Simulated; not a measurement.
# O_i (4-fold void) in SiO2 (P4_2/mnm), charge −2, part 2 of 2

Aim: the structure, spin and electronic states of O_i (4-fold void) in SiO2 (P4_2/mnm) with charge −2. The model is a cell of 96 host atoms with 1 O put in.

Plane-wave PAW DFT, r2SCAN; relaxation and single points of a defect supercell at fixed charge in a uniform background.

So far: The starting structure; Relaxation, r2SCAN.

## 2. Relaxation, r2SCAN (continued)

Level of this step: plane-wave PAW DFT, r2SCAN; relaxation of all atoms of a defect supercell at fixed charge in a uniform background; PAW set soft_1.

Step by step:

```tsv
step	energy less that of the first step (eV)	largest force component (eV/Å)
1	0.0000	13.6873
2	-10.5606	8.1332
3	-17.6758	2.6127
4	-19.3917	0.9231
5	-19.7934	0.6076
6	-20.0376	0.4838
7	-20.1988	0.3747
8	-20.2303	0.0592
9	-20.2308	0.0089
```

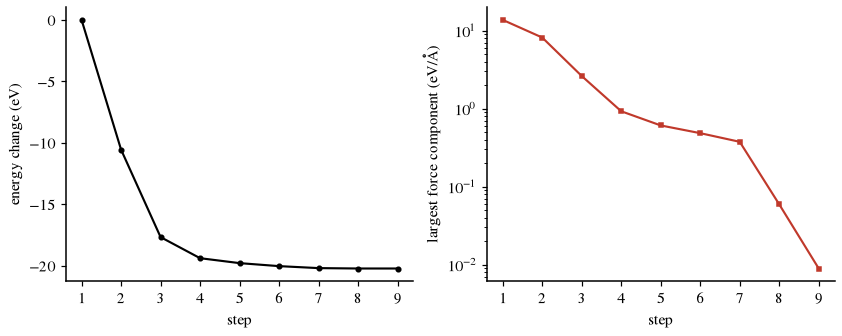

Energy and largest force along the relaxation.

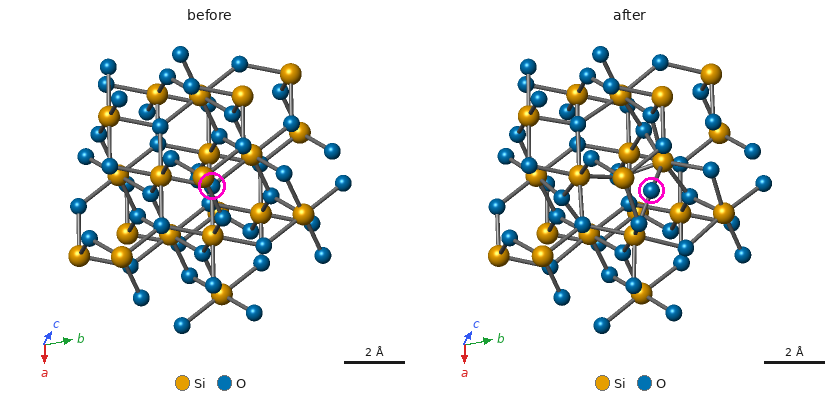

Before and after: the atoms that start within 5 Å of the centre. O70, which moves most, is ringed if it is among them.

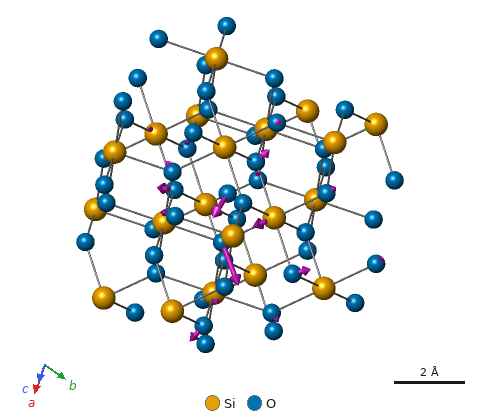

Displacements in the relaxation from the typed sites near the centre, exaggerated, the mean shift taken out; the longest in the cell stands for 1.01 Å.

The atoms that moved most (Å, from the sites as typed, ahead of the random displacement, the mean shift of all atoms taken out):

```tsv
atom	dx	dy	dz	length
O70	0.642	0.463	0.635	1.015
O97	0.327	0.618	0.019	0.699
Si87	-0.279	0.257	-0.007	0.379
O68	-0.298	0.101	-0.098	0.330
O41	-0.123	0.276	0.085	0.314
O89	0.173	-0.216	-0.069	0.285
O92	0.194	-0.194	0.055	0.280
Si62	-0.089	-0.112	-0.063	0.157
```

The largest force component ends at 0.0089 eV/Å, within the tolerance of 0.02 eV/Å. The energy fell by 20.23 eV, counted from the randomly displaced start.

Neighbours of O97 at the end:

```tsv
atom	distance (Å)
Si62	1.609
Si87	1.659
O70	2.046
O68	2.082
O89	2.132
O69	2.282
O83	2.362
O31	2.541
Si37	2.561
Si52	2.572
O72	2.580
O78	2.586
```

Among the bonds that opened: O70–Si62 1.76 to 2.56 Å.

Among the atoms that came to bonding distance: Si62–O97 1.61 Å (from 2.20); Si87–O97 1.66 Å (from 2.20).

## 3. Levels and charges at this geometry

The relaxed structure is kept and the sampling changed to a 2×2×2 shifted mesh. This run also reports how far each state near the gap is spread.

The sampling is now a 2×2×2 shifted mesh.

Input file qm2.point/input.yaml:

```yaml
crystal:
  checkpoint: "../qm2.relax.run"
  host: checkpoint
total_charge: -2
basis:
  ecutwfc: 500
  xc_grid: 2
hamiltonian:
  xc: r2scan
  pseudopotentials: { kind: paw, paw: { folder: soft_1 } }
kpoints:
  mp_grid: { grid: [2, 2, 2], shift: [0.5, 0.5, 0.5] }
scf:
  occupations: { method: fermi_dirac, width: 0.01 }
  max_iter: 80
output:
  forces: true
  eigenvalues: true
  charged_corrections:
    epsilon: [3.41, 3.41, 3.58]
    static_epsilon: [11.6, 11.6, 9.01]
    defect_position: [0.6875, 0.4375, 0.5625]
  eigenstates: { localisation: true }
  populations: true
checkpoint:
  read: "../qm2.relax.run"
  write: "../qm2.point.run"
  compress: false
  write_wavefunctions: false
  write_every: 100000
```

Command:

```console
dft run input.yaml --threads 4 --pin off --max-ram 15073MiB --backend cpu --events-out ev --progress --plain --runs-dir out
```

Numbers of over 12 decimals in the logs are rounded to 6 here.

The program printed:

```text
[...]
crystal.checkpoint: the structure is that of <dir>, a `relax` run, at its step 9: its result, under r2scan at a charge of -2 e; 97 atoms read, 0 with a starting moment; crystal.structure_sha256 for this input is
[...]
Crystal: 97 atoms, lattice volume = 747.688 Å³
Basis set: ecut = 500 eV, 18959 PW (Γ), exchange–correlation on 150×150×180 points (8 copies of the dense FFT grid, shifted against one another)
Bands: 357, of which v1, the nominal top of the filled ones, is band 260 counted from 1 (259 counted from 0)
Symmetry: 1 space group operations
[...]
k-points: 4 of 8 (time reversal used)
[...]
SCF iter   5: F=-57483.280856 eV  HF=-57483.280856 eV  |F-HF|=2.74e-8  |Δ(HF+E_count)|=   1.27e-7  Δρ=3.08e-6  dr2=4.40e-8  dr2_τ=6.50e-9  ethr=1.92e-11  ⟨swp⟩=15.8  Hψ=9117  notcnv=0
SCF 1 converged in 5 iterations: F = -57483.280856 eV  dr2 = 4.40e-8
[...]
SCF converged after 5 iterations
Free energy (F): -57483.280856 eV
[...]
Internal energy: -57483.280856 eV  (E = F + TS)
E sigma→0 (E₀):  -57483.280856 eV
Fermi energy:    14.604723 eV
[...]
--- Forces (eV/Å), atoms counted from 1 ---
  atom   1  Si    -0.00228890     0.00010198    -0.00277799
  atom   2  Si     0.00008736     0.00222343     0.00253349
  [... 28 atoms left out ...]
  atom  31  O      0.01744267     0.01371190    -0.01191198
  [... 20 atoms left out ...]
  atom  52  Si     0.00605892     0.00301409    -0.00093038
  [... 9 atoms left out ...]
  atom  62  Si    -0.00126026    -0.00529318     0.00169480
  [... 5 atoms left out ...]
  atom  68  O      0.01924569     0.02355569     0.00722208
  [... 9 atoms left out ...]
  atom  78  O     -0.01413305    -0.01387219     0.00433092
  [... 4 atoms left out ...]
  atom  83  O     -0.01901638     0.02208448     0.00121503
  [... 1 atom left out ...]
  atom  85  Si     0.00452292    -0.00446607    -0.00093458
  [... 1 atom left out ...]
  atom  87  Si     0.00795629    -0.00325639    -0.00070790
  [... 1 atom left out ...]
  atom  89  O     -0.01701951    -0.03189860     0.00209913
  [... 7 atoms left out ...]
  atom  97  O      0.00805648     0.00280478     0.02470392
  max |Σ_I F_I| component: 3.35e-3 eV/Å
[...]
F Makov-Payne    = n/a  (the rows are of the electrons' constant alone; dft place-levels tells what screens the charge)
[...]
--- Band table (eV) ---
[...]
[... further k-points left out ...]
--- Löwdin populations: 97 sites ---
  site symbol       q [e]
     0     Si      2.3533
     1     Si      2.3533
  [... 28 atoms left out ...]
    30      O      6.7389
  [... 20 atoms left out ...]
    51     Si      2.3477
  [... 9 atoms left out ...]
    61     Si      2.3501
  [... 5 atoms left out ...]
    67      O      6.7327
  [... 9 atoms left out ...]
    77      O      6.7317
  [... 4 atoms left out ...]
    82      O      6.7238
  [... 1 atom left out ...]
    84     Si      2.3511
  [... 1 atom left out ...]
    86     Si      2.3533
  [... 1 atom left out ...]
    88      O      6.7394
  [... 7 atoms left out ...]
    96      O      6.8382
  spilling = 0.012169 (of n_electrons = 520.000000)
```

Elapsed: 2 min, on 4 threads of Arm Neoverse V2, shared host; peak memory 6.1 GiB; 7.8 min of CPU time.

Reading the cycles: dr2 is the Hartree energy of the density residual (eV), the measure of convergence; HF is the Harris–Foulkes estimate of the energy, which meets the free energy F at convergence.

Under r2SCAN at a 2×2×2 shifted mesh the largest force component on this structure is 0.03 eV/Å.

States next to the filling edge at the first k-point, on the run's own zero (eigenstates.tsv). The participation number counts the atoms that a state is spread over, of 97; bands count from 0.

```tsv
spin	band	energy (eV)	occupation	participation	largest share on	share
both	254	9.550	2.00	13.1	O48	0.25
both	255	9.818	2.00	17.3	O70	0.11
both	256	10.066	2.00	54.4	O48	0.06
both	257	10.453	2.00	8.1	O97	0.21
both	258	10.668	2.00	7.6	O70	0.23
both	259	12.188	2.00	3.3	O70	0.39
both	260	17.004	0.00	87.1	Si87	0.02
both	261	18.170	0.00	26.9	Si87	0.16
both	262	18.299	0.00	32.9	Si87	0.12
both	263	18.450	0.00	62.4	Si14	0.04
both	264	18.539	0.00	66.2	Si73	0.04
```

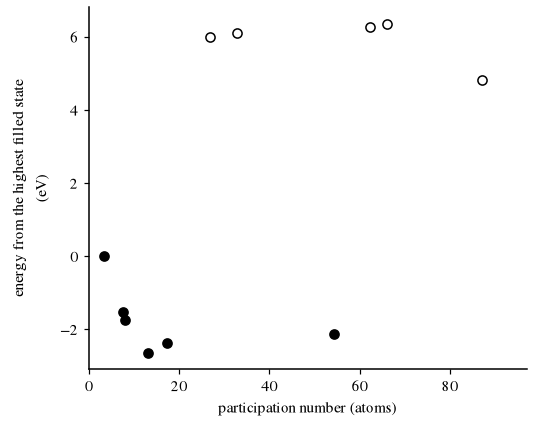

States next to the filling edge at the first k-point: energy against spread. Filled marks are occupied, open marks empty.

Under r2SCAN at the first k-point of a 2×2×2 shifted mesh, the highest filled state is spread over 3 of 97 atoms, and the lowest empty one, 4.82 eV above it, is spread over 87 of 97 atoms.

Valence electrons by atom (Löwdin), nearest atoms first, with the excess over far atoms of the same element, which can also hold differences between inequivalent host sites (the log counts sites from 0):

```tsv
atom	distance from the centre (Å)	electrons	excess
O97	0.70	6.838	0.095
O83	1.71	6.724	-0.020
O89	1.92	6.739	-0.004
Si87	1.95	2.353	0.001
O68	1.98	6.733	-0.011
Si62	2.11	2.350	-0.002
Si85	2.16	2.351	-0.001
Si52	2.19	2.348	-0.005
```

From the caveats of place-levels on the r2SCAN run of this state at a 2×2×2 shifted mesh, each cut to its opening words:

- charge −2: it parts from the run at its places by a charge that spreads by about 1.7 Å along one vector (1.4 Å or more is wide), by its potential at epsilon [3.41, 3.41, [...]
- charge −2: its displacements don't fall off away from the defect: farther atoms stand 0.027 Å off the host's places

## 4. What came out

```json
{
  "charge": "−2",
  "total moment": "none, the run has no spin polarisation",
  "energy gained in the first finished relaxation of this state as set up": "20.23 eV, from the start as set up",
  "largest displacement from the places given at the start": "1.01 Å",
  "neighbours of O97": "Si 1.61, Si 1.66, O 2.05, O 2.08, O 2.13, O 2.28 Å",
  "highest filled state at the first k-point": "spread over 3 of 97 atoms",
  "lowest empty state at the first k-point": "4.82 eV above it, spread over 87 of 97 atoms"
}
```

What this shows: At charge −2 the cell relaxes by 20.23 eV from its start (a figure that depends in part on that start) in its first finished relaxation; after the last one (r2SCAN) atoms stand up to 1.01 Å from the places given at the start; at the first k-point the highest filled state is spread over 3 of 97 atoms and the lowest empty one lies 4.82 eV above it. place-levels (r2SCAN) holds charge −2 at 0 μB (lowest) and 2 μB (4.30 eV over the lowest), and puts (−1/−2) at 3.28 eV (no change of the lowest state) above the valence top, with a gap of 6.53 eV. The energy fell by 20.231 eV from the randomly displaced start; against the sites as typed, O70 ends farthest off, by 1.01 Å, once the mean shift is taken out. O97 ends 0.70 Å from where it was put, so the defect's name tells the start alone. Against a neutral run at the same places, place-levels reads the difference in charge as wide (1.67 Å where it is widest against the cell, wide from 1.37 Å); the carrier so read can be that of either run. What this leaves open: r2SCAN makes the gap too small and tends to spread out bound carriers.

[Logs are printed without paths, hosts, clocks, repeated set-up lines and the standing remarks that a program may print on its own settings, such as how far it seeks lower states.]

[Hosts, paths, dates, database ids (printed as entryN), source tags and the programs' standing remarks are cut or masked in the printed files.]

[A defect's name tells the site on which it was built; relaxed atoms can leave that site.]

[For some hosts the program warned that the k-mesh of the response run may be too coarse for force constants and the static dielectric constant; such warnings are not shown here.]
